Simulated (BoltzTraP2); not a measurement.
# CdTe: the thermopower peaks and the band gap

CdTe, hexagonal, space group P6₃mc (No. 186); a = 4.524 Å and c = 7.427 Å. Bands from the unnamed code with LDA, interpolated and summed by BoltzTraP2 with a constant relaxation time.

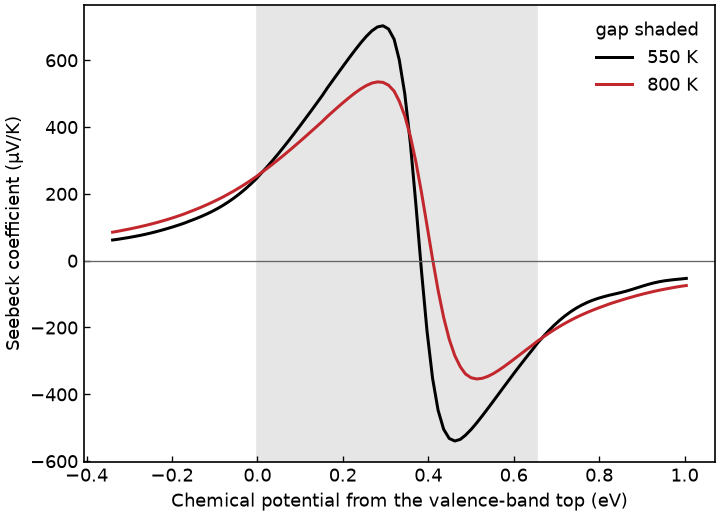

At 550 K S reaches 703 µV/K on the hole side of the gap and −540 µV/K on the electron side. It passes through zero at 0.38 eV, where the parts of holes and electrons cancel. The rule of Goldsmid and Sharp, E_g ≈ 2e|S|T at the largest |S|, gives 0.77 eV; the gap of these bands is 0.65 eV. The rule is rough where one side conducts better than the other, as here. LDA tends to make gaps too small, and the peaks with them. The bands have no spin–orbit coupling, which in a crystal with Te shifts and splits the band edges somewhat. CdTe usually takes another structure.

Values given without a source come from calculations.

Measured cost of this study's runs, whether or not they are used above (LDA, CdTe, 4 atoms), all on 2 threads of Arm Neoverse N1, shared host:

| program | run | k-mesh | cutoff | dense mesh | wall time |
| --- | --- | --- | --- | --- | --- |
| unnamed code | cell relaxation | 9×9×6 | 420 eV | – | 78 s |
| unnamed code | SCF, dense-mesh levels and bands, from a saved state | 9×9×6 | 420 eV | 18×18×8 | 2.1 min |
| BoltzTraP2 | BoltzTraP2 interpolation and integration | – | – | 18×18×8 | 7.3 s |
